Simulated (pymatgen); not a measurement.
# Ba₂CaMoO₆: X-ray and neutron lines compared

Ba₂CaMoO₆, cubic, space group Fm3̄m (No. 225), a = 8.380 Å. The two patterns below are simulations from the same structure, for X-rays of 0.8266 Å and neutrons of 1 Å (without magnetic scattering). The axis Q = 4π sin θ/λ doesn’t depend on the wavelength, so lines of the same planes stand at the same place.

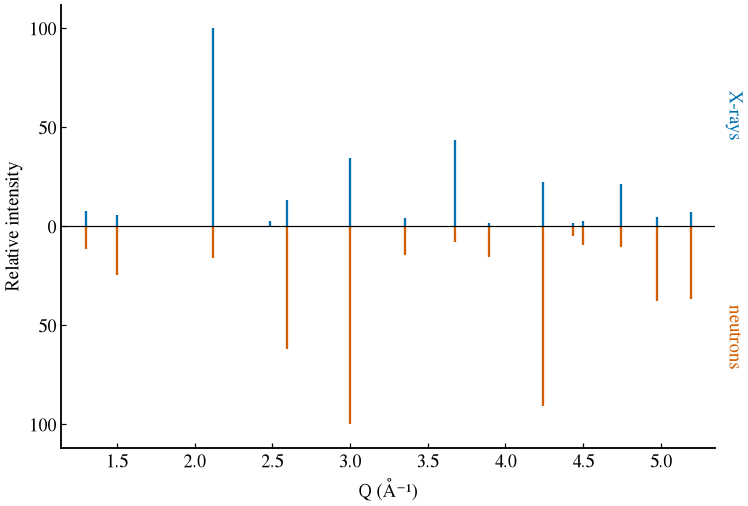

In the range that both cover, (220) (d = 2.963 Å) is the strongest line with X-rays and (400) (d = 2.095 Å) with neutrons. (440) goes from 23 % with X-rays to 91 % with neutrons. (220) goes from 100 % with X-rays to 16 % with neutrons. X-rays scatter from electrons, so Ba with 56 of them outweighs O with 8, and the atoms' scattering falls off towards high Q. Neutrons scatter from nuclei, without such a fall-off, and with scattering lengths that have nothing to do with the number of electrons: 5.1 fm for Ba, 6.7 fm for Mo, 4.7 fm for Ca and 5.8 fm for O. The X-ray pattern was computed with the atoms at rest, the neutron pattern with B factors of 0.5 to 0.7 Å². Both patterns are scaled to their strongest line in the range shown, and some weak lines are left out.

What the underlying runs cost (pymatgen, Ba2CaMoO6), all on 1 thread of Arm Neoverse V2, shared host:

| run | wall time |
| --- | --- |
| X-ray powder pattern | 1.5 s |
| neutron powder pattern | 1.2 s |
